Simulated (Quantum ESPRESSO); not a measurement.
# Zone-centre vibrations of CaS

Oldhamite (CaS), cubic, space group Fm3̄m (No. 225), a = 5.562 Å. Zone-centre modes computed with LDA in Quantum ESPRESSO, at the computed lattice constants. Each line is drawn with a width of 6 cm⁻¹, chosen for the plot; the lines are those of transverse modes, and the longitudinal ones of polar modes lie higher.

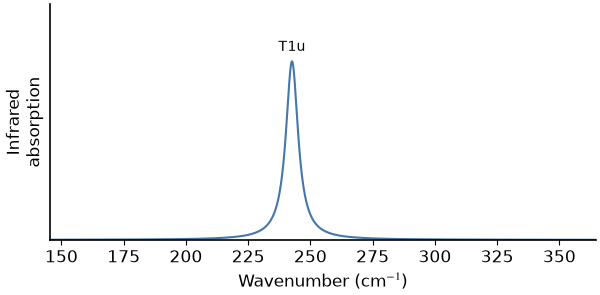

With two atoms in the primitive cell there are 3 optical modes. The two transverse ones lie at 242.6 cm⁻¹; the longitudinal one is lifted by its electric field.

Wall times in the study that this comes from, which may hold more runs than are used here (LDA, CaS, 2 atoms, k-mesh 8×8×8, cutoff 72 Ry), on shared hosts:

| program | run | hardware | wall time |
| --- | --- | --- | --- |
| Quantum ESPRESSO's pw.x | SCF | 4 MPI ranks of Intel Xeon at 2.70GHz | 11 s |
| Quantum ESPRESSO's ph.x | phonons by linear response | 4 MPI ranks of Intel Xeon at 2.70GHz | 2.5 min |
| Quantum ESPRESSO's dynmat.x | zone-centre modes, IR and Raman | 1 thread of Intel Xeon at 2.70GHz | 0.73 s |

Each time is that of one step. Some steps read the files of earlier runs, which need not all be listed here.

[This study's Quantum ESPRESSO runs used version 7.5.]
